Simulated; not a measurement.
# AlN: valence photoemission at five photon energies

AlN, hexagonal, space group P6₃mc (No. 186), with a = 3.113 Å and c = 4.981 Å. A PBE calculation by the program (a plane-wave cutoff of 420 eV and 12 × 12 × 6 k-points); the density of states was taken on 18 × 18 × 8 k-points. Each shell's density of states is weighted with its atomic cross section and its angular factor (unpolarised light, analyser at 45°) and broadened (Gaussian of 0.6 eV, Lorentzian of 0.1 eV growing by 0.08 eV per eV of depth).

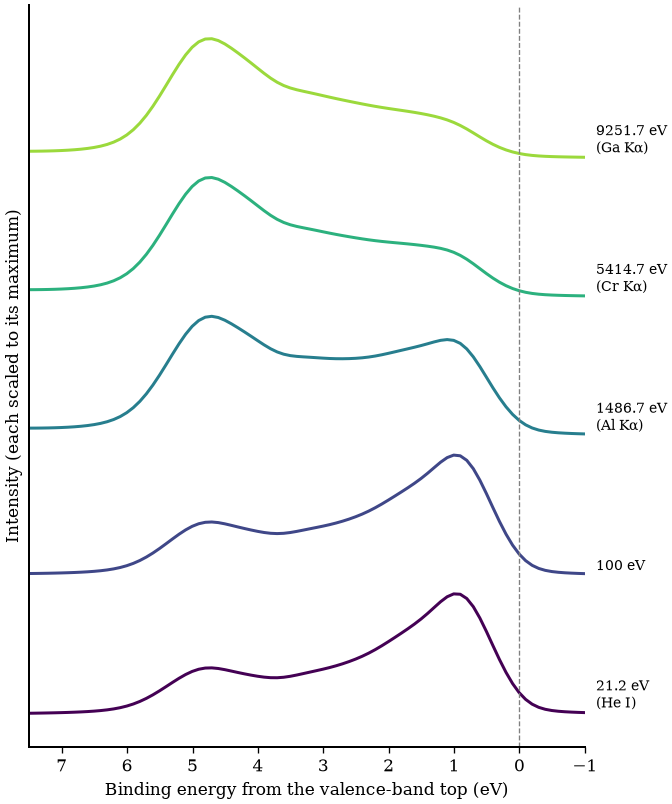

Shares of the plotted intensity:

| photon energy | N 2p (%) | Al 3s (%) | N 2s (%) | Al 3p (%) |
| --- | --- | --- | --- | --- |
| 21.2 eV (He I) | 99 | 0 | 0 | 0 |
| 100 eV | 90 | 2 | 4 | 4 |
| 1486.7 eV (Al Kα) | 38 | 31 | 22 | 9 |
| 5414.7 eV (Cr Kα) | 13 | 57 | 25 | 5 |
| 9251.7 eV (Ga Kα) | 8 | 64 | 25 | 4 |

The strongest peak in the plot lies at 1.0 eV for 21.2 eV photons and at 4.7 eV for 1486.7 eV photons. Al 3s gives 0 % of the plotted intensity at 21.2 eV and 64 % at 9251.7 eV. Another strong line lies outside the plot: N 2s at 12.9 eV (with 1486.7, 5414.7 and 9251.7 eV photons).

Kohn–Sham levels stand in for ionisation energies here, which is an approximation.

Cost of the run (SCF and DOS, PBE, AlN, 4 atoms, k-mesh 12×12×6, cutoff 420 eV, dense mesh 18×18×8): 7.6 s of wall time on 4 threads of Intel Xeon at 2.50GHz (Skylake/Cascade Lake), shared host.
